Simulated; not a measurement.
# Band gap of ZnIn2S4 (Fd-3m) from density functionals to GW, part 2 of 2

Wanted: a ladder of band gaps for ZnIn2S4 (Fd-3m), from density functionals to G0W0.

Density functionals, hybrids and G0W0, plane waves, PAW. Known limits of the many-body steps: finite bands, screening cutoff and k mesh; no spin-orbit coupling in G0W0; d shells not analysed; screening cutoff under 40 eV in some runs.

So far. Step 5 (PBE0 on the 2×2×2 mesh): Over mesh and listed points the gap is 3.166 eV, from k = (0.300, 0.300, 0.600) to k = Γ. The least direct gap found is 3.295 eV, at k = Γ. On the 2×2×2 mesh alone the same run gives 3.216 eV, so that mesh misses an edge of PBE0: 3.216 − 3.166 = +0.050 eV. PBE0 against HSE06: 3.166 − 2.480 = +0.686 eV, with the same mesh, files and cutoff, and both edges at the same k points.

In doubt: masses and optical values from hybrid runs of this build are listed as unsure (steps 7, 8), which bears on the screening that GW takes from such a start.

## 7. G0W0@HSE06, 2×2×2 mesh, 999 empty bands, screening to 130 eV

This step: G0W0 on HSE06, plane waves, PAW.

The input, input.yaml:

```yaml
crystal:
  lattice:
    - [0.0, 5.295, 5.295]
    - [5.295, 0.0, 5.295]
    - [5.295, 5.295, 0.0]
  atoms:
    - { symbol: Zn, position: [0.5, 0.5, 0.5] }
    - { symbol: Zn, position: [0.75, 0.75, 0.75] }
    - { symbol: In, position: [0.125, 0.125, 0.125] }
    - { symbol: In, position: [0.625, 0.125, 0.125] }
    - { symbol: In, position: [0.125, 0.125, 0.625] }
    - { symbol: In, position: [0.125, 0.625, 0.125] }
    - { symbol: S, position: [0.3710358026, 0.3710358026, 0.3710358026] }
    - { symbol: S, position: [0.3631074077, 0.8789641974, 0.8789641974] }
    - { symbol: S, position: [0.3710358026, 0.3710358026, 0.8868925923] }
    - { symbol: S, position: [0.8789641974, 0.3631074077, 0.8789641974] }
    - { symbol: S, position: [0.8868925923, 0.3710358026, 0.3710358026] }
    - { symbol: S, position: [0.8789641974, 0.8789641974, 0.8789641974] }
    - { symbol: S, position: [0.3710358026, 0.8868925923, 0.3710358026] }
    - { symbol: S, position: [0.8789641974, 0.8789641974, 0.3631074077] }
kpoints:
  mp_grid: { grid: [2, 2, 2] }
hamiltonian:
  xc: hse06
scf:
  occupations: { method: fixed }
gw:
  n_empty_bands: 999
  ecut_chi: 130.0
  qp_bands: [v4, c4]
  qp_kpoints: band_edges
  screening: { model: contour_deformation }
```

On the command line:

```sh
$ dft run input.yaml --threads 3 --pin off --max-ram 92160MiB --backend cuda --events-out ev --progress --plain --runs-dir out --devices 1 --max-vram 13GiB
```

Numbers of over 12 decimals in the logs are rounded to 6 here.

The program printed:

```text
GPUs: using 1 of 1 available (devices: 1).
[...]
GPU FFT provider: cuFFT
GPU libraries: cuBLAS 13.8.2, cuFFT 12.4.0, cuSOLVER 12.3.4
Crystal: 14 atoms, lattice volume = 296.912 Å³
Basis set: ecut = 420 eV, 5817 PW (Γ)
Bands: 76, of which v1, the nominal top of the filled ones, is band 62 counted from 1 (61 counted from 0)
Symmetry: 48 space group operations
[...]
k-points: 3 of 8
[...]
0    65      8.7430    -9.0362    -3.6412   -12.7247  0.8140     8.7903     8.7903  root
     0    66      8.7430    -9.0362    -3.6412   -12.7247  0.8140     8.7903     8.7903  root
[...]
2    63     10.4798   -10.2951    -4.0789   -14.5019  0.8018    10.6079    10.6077  root
     2    64     10.4798   -10.2951    -4.0789   -14.5019  0.8018    10.6079    10.6077  root
     2    65     10.7974   -10.3948    -4.0881   -14.6350  0.7973    10.9497    10.9494  root
     2    66     10.7974   -10.3948    -4.0881   -14.6350  0.7973    10.9497    10.9494  root
[key lines of the parts left out:]
Free energy (F): -36275.092504 eV
Fermi energy:    6.039819 eV
```

Run time: 77 s. Hardware: 1 × NVIDIA H100 80GB HBM3 (shared by 6 runs) with 3 threads of AMD EPYC 7R13 (Zen 3), shared host; peak memory 2.3 GiB.

Numbers from this step:

* bands summed: 1061
* RPA ε∞ on this mesh (eigenvalues): 6.658, 6.658, 6.658
* plane waves in the screening matrix: 965
* G0W0 gap over the corrected points: 2.844 eV
* k of the valence top: 0, 0, -0.5
* k of the conduction bottom: 0, 0, 0
* starting gap on the mesh: 2.524 eV
* Z at the valence top: 0.7785
* Z at the conduction bottom: 0.8115
* least direct G0W0 gap over the corrected points: 2.924 eV

Over all 3 irreducible mesh points the G0W0 gap is 2.844 eV, from k = (0.000, 0.000, -0.500) to k = Γ. The HSE06 gap of this run on the mesh is 2.524 eV. The two states that bound the G0W0 gap lie that far apart at the start, so the correction of the gap is 2.844 − 2.524 = +0.320 eV. G0W0@HSE06 against G0W0@LDA with 1061 bands: 2.844 − 2.130 = +0.714 eV, with the same mesh, files and cutoffs, and both edges at the same k points.

## 8. G0W0@PBE0, 2×2×2 mesh, 999 empty bands, screening to 130 eV

This step: G0W0 on PBE0, plane waves, PAW.

input.yaml, as its differences from that of step 7:

```diff
@@ -23,3 +23,3 @@
 hamiltonian:
-  xc: hse06
+  xc: pbe0
 scf:
```

The program printed:

```text
GPUs: using 1 of 1 available (devices: 1).
[...]
GPU FFT provider: cuFFT
GPU libraries: cuBLAS 13.8.2, cuFFT 12.4.0, cuSOLVER 12.3.4
Crystal: 14 atoms, lattice volume = 296.912 Å³
Basis set: ecut = 420 eV, 5817 PW (Γ)
Bands: 76, of which v1, the nominal top of the filled ones, is band 62 counted from 1 (61 counted from 0)
Symmetry: 48 space group operations
[...]
k-points: 3 of 8
[...]
0    65      9.0747    -9.0034    -3.5659   -12.3647  0.8266     8.8705     8.8701  root
     0    66      9.0747    -9.0034    -3.5659   -12.3647  0.8266     8.8705     8.8701  root
[...]
2    63     10.8290   -10.2707    -3.9881   -14.1349  0.8152    10.7053    10.7052  root
     2    64     10.8290   -10.2707    -3.9881   -14.1349  0.8152    10.7053    10.7052  root
     2    65     11.1593   -10.3615    -3.9923   -14.2438  0.8113    11.0494    11.0492  root
     2    66     11.1593   -10.3615    -3.9923   -14.2438  0.8113    11.0494    11.0492  root
[key lines of the parts left out:]
Free energy (F): -36274.001876 eV
Fermi energy:    5.664651 eV
```

Wall time 70 s (1 × NVIDIA H100 80GB HBM3 (shared by 6 runs) with 3 threads); peak memory 2.3 GiB; 90 s of CPU time.

This step gave:

* bands summed: 1061
* RPA ε∞ on this mesh (eigenvalues): 5.905, 5.905, 5.905
* plane waves in the screening matrix: 965
* G0W0 gap over the corrected points: 3.041 eV
* k of the valence top: 0, 0, -0.5
* k of the conduction bottom: 0, 0, 0
* starting gap on the mesh: 3.216 eV
* Z at the valence top: 0.7932
* Z at the conduction bottom: 0.8235
* least direct G0W0 gap over the corrected points: 3.123 eV

Over all 3 irreducible mesh points the G0W0 gap is 3.041 eV, from k = (0.000, 0.000, -0.500) to k = Γ. The PBE0 gap of this run on the mesh is 3.216 eV. The two states that bound the G0W0 gap lie that far apart at the start, so the correction of the gap is 3.041 − 3.216 = −0.175 eV. G0W0@PBE0 against G0W0@HSE06 with 1061 bands: 3.041 − 2.844 = +0.197 eV, with the same mesh, files and cutoffs, and both edges at the same k points. The program's warnings for this run: coarse exchange mesh.

## 9. Gap and time by level

Each gap is the least one over the points named; times are wall times on shared hosts, not benchmarks. A G0W0 time includes the run's own self-consistent start. Runs with listed points see these and the mesh alone, so an edge that moves elsewhere is missed. Rows marked * are further runs, not shown as steps, whose inputs differ from the G0W0 step on the same start in the columns given; solver thresholds can differ too. Rows marked ? have an edge level that the program doubts.

| level | mesh | files, cutoff | bands summed, screening | points | gap (eV) | valence top | conduction bottom | least direct gap (eV) | time |
| --- | --- | --- | --- | --- | --- | --- | --- | --- | --- |
| LDA | 4×4×4 | soft_2 PAW, 420 eV | - | mesh and path | 1.109 | (0.300, 0.300, 0.600) | Γ | 1.218 | 8.3 s |
| LDA+SOC | 4×4×4 | soft_2 PAW, 420 eV | - | mesh and listed points | 1.111 | (0.300, 0.300, 0.600) | Γ | 1.200 | 9.2 s |
| HSE06 | 2×2×2 | soft_2 PAW, 420 eV | - | mesh and listed points | 2.480 | (0.300, 0.300, 0.600) | Γ | 2.596 | 39 s |
| PBE0 | 2×2×2 | soft_2 PAW, 420 eV | - | mesh and listed points | 3.166 | (0.300, 0.300, 0.600) | Γ | 3.295 | 27 s |
| G0W0@LDA*? | 2×2×2 | soft_2 PAW, 420 eV | 226, 39 eV | all 3 irreducible mesh points | 2.157 | (0.000, 0.000, -0.500) | Γ | 2.198 | 12 s |
| G0W0@LDA* | 2×2×2 | soft_2 PAW, 420 eV | 526, 78 eV | all 3 irreducible mesh points | 2.150 | (0.000, 0.000, -0.500) | Γ | 2.213 | 17 s |
| G0W0@LDA | 2×2×2 | soft_2 PAW, 420 eV | 1061, 130 eV | all 3 irreducible mesh points | 2.130 | (0.000, 0.000, -0.500) | Γ | 2.201 | 17 s |
| G0W0@HSE06 | 2×2×2 | soft_2 PAW, 420 eV | 1061, 130 eV | all 3 irreducible mesh points | 2.844 | (0.000, 0.000, -0.500) | Γ | 2.924 | 77 s |
| G0W0@PBE0 | 2×2×2 | soft_2 PAW, 420 eV | 1061, 130 eV | all 3 irreducible mesh points | 3.041 | (0.000, 0.000, -0.500) | Γ | 3.123 | 70 s |

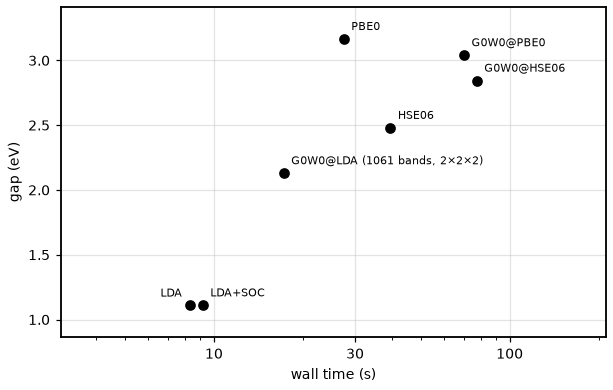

Gap against wall time for the runs shown as steps.

## 10. Results

| Quantity | Value |
| --- | --- |
| LDA, over mesh and path | 1.109 eV |
| LDA+SOC, over mesh and listed points | 1.111 eV |
| HSE06, over mesh and listed points | 2.480 eV |
| PBE0, over mesh and listed points | 3.166 eV |
| G0W0@LDA (1061 bands, 2×2×2), over all 3 irreducible mesh points | 2.130 eV |
| G0W0@HSE06, over all 3 irreducible mesh points | 2.844 eV |
| G0W0@PBE0, over all 3 irreducible mesh points | 3.041 eV |
| known limits | finite bands, screening cutoff and k mesh; no spin-orbit coupling in G0W0; d shells not analysed; screening cutoff under 40 eV in some runs |

The rows run from 1.109 eV (LDA) to 3.166 eV (PBE0). They differ in mesh, bands and screening cutoff of G0W0 and the points over which the gap was sought as well as in level, so only pairs that share these are like for like. LDA+SOC against LDA: 1.111 − 1.109 = +0.002 eV, with the same mesh, set of files (read in its fully relativistic form for the spin-orbit run) and cutoff, and both edges at the same k points. The spin-orbit run sees mesh and listed points alone, so its gap is an upper bound: the coupling can move an edge off these points, and the change over the zone, its sign included where it is small, is not known. PBE0 against HSE06: 3.166 − 2.480 = +0.686 eV, with the same mesh, files and cutoff, and both edges at the same k points. G0W0@HSE06 against G0W0@LDA with 1061 bands: 2.844 − 2.130 = +0.714 eV, with the same mesh, files and cutoffs, and both edges at the same k points. G0W0@PBE0 against G0W0@HSE06 with 1061 bands: 3.041 − 2.844 = +0.197 eV, with the same mesh, files and cutoffs, and both edges at the same k points. G0W0@LDA (1061 bands, 2×2×2) moves the gap of its own start on the mesh by 2.130 − 1.124 = +1.006 eV, between the same two levels. Over mesh and path, LDA puts the valence top at k = (0.300, 0.300, 0.600), where no G0W0 correction was computed. The G0W0 gap over the whole zone is therefore not known from this run; at its settings it can only be equal to or under the 2.130 eV found, and no correction is carried over from another point. For the start itself the gap is 1.109 eV over mesh and path and 1.124 eV on the mesh of the G0W0 run, in runs that differ in mesh (4×4×4 and 2×2×2). G0W0@HSE06 moves the gap of its own start on the mesh by 2.844 − 2.524 = +0.320 eV, between the same two levels. Over mesh and listed points, HSE06 puts the valence top at k = (0.300, 0.300, 0.600), where no G0W0 correction was computed. The G0W0 gap over the whole zone is therefore not known from this run; at its settings it can only be equal to or under the 2.844 eV found, and no correction is carried over from another point. For the start itself the gap is 2.480 eV over mesh and listed points and 2.524 eV on the mesh of the G0W0 run. G0W0@PBE0 moves the gap of its own start on the mesh by 3.041 − 3.216 = −0.175 eV, between the same two levels. Over mesh and listed points, PBE0 puts the valence top at k = (0.300, 0.300, 0.600), where no G0W0 correction was computed. The G0W0 gap over the whole zone is therefore not known from this run; at its settings it can only be equal to or under the 3.041 eV found, and no correction is carried over from another point. For the start itself the gap is 3.166 eV over mesh and listed points and 3.216 eV on the mesh of the G0W0 run. What spin-orbit coupling does to the G0W0 levels was not computed, so no sum with the G0W0 gap is formed. For G0W0@LDA: from 226 bands and 39 eV to 1061 bands and 130 eV the gap moves by 2.130 − 2.157 = −0.027 eV (rung by rung 2.157, 2.150, 2.130 eV); bands and screening cutoff rise together, so their parts are not told apart. An edge row is in doubt in the run with 226 bands, so no limit is drawn and it is not known. The other G0W0 rows are shown at one basis each (1061 bands), so their distance from the limit is not known here. For G0W0@PBE0: the program's warnings for this run: coarse exchange mesh. The G0W0 runs are scalar-relativistic. One-shot GW is known to converge slowly in bands for compounds with shallow d shells. The cell holds In and Zn; the filling of the d shell and its place against the gap were not analysed here. No pair of G0W0 runs that differ in the mesh alone is shown (2×2×2 is a supercell whose nearest images lie 15 Å apart), so the error from the mesh is not known here. G0W0@LDA runs of this series with other atomic data on the same mesh, not shown as steps, give 2.132 eV (hard PAW, 710 eV, 1567 bands, screening to 169 eV); where bands and cutoffs differ too, the part of the files is not isolated. A screening cutoff under 40 eV is crude: G0W0@LDA with 226 bands at 39 eV.

[Paths, hosts, dates, memory and timing lines, banners, echoed tables and standing remarks are left out of the program output.]

[Logs are printed without paths, hosts, clocks, repeated set-up lines and the standing remarks that a program may print on its own settings, such as how far it seeks lower states.]

[Runs of the session that timed out or met a known fault of the program may be left out.]

[Cells called generated may have been cut or substituted from an entry of the Crystallography Open Database or the Materials Project.]

[Hosts, paths, dates, database ids (printed as entryN), source tags and the programs' standing remarks are cut or masked in the printed files.]

[Where an RPA ε∞ is given, it is that of the G0W0 mesh and is not shown converged in it. Names of k-points follow the symmetry that the program found, which can be lower than the space group named. Band edges on a path are those of the sampled points; other points can move an edge, and change direct to indirect where valleys lie close.]

[Hybrid gaps are those of their k-mesh and are not shown converged in it.]
